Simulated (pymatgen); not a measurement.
# Replacing Sm by Er in Sm₃AlN: what the powder lines tell

Sm₃AlN, cubic, space group Pm3̄m (No. 221), a = 4.904 Å (computed by DFT). Kinematic patterns for neutrons of 1.1545 Å, with 50 % of the Sm atoms replaced at random by Er. Each pattern is scaled to its strongest line.

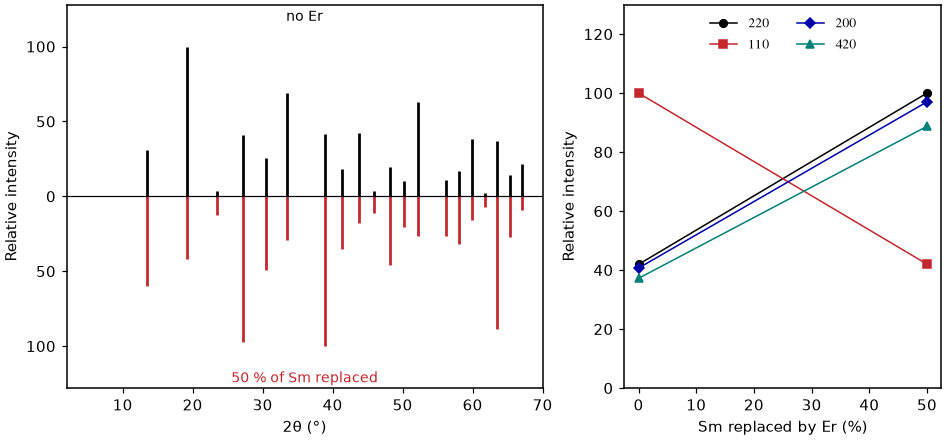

(220) at 38.90° changes most, from 42 % of the strongest line to 100 %. The cell was kept fixed, so the lines stay where they are; in a real solid solution the lattice constants would change too and shift them. Whether Sm₃AlN takes this structure at room conditions isn't tested here.

Run times and hardware (pymatgen, neutron powder pattern, Sm3AlN): 2 runs, 1.4 to 1.5 s each, on 1 thread of Arm Neoverse V1, shared host.
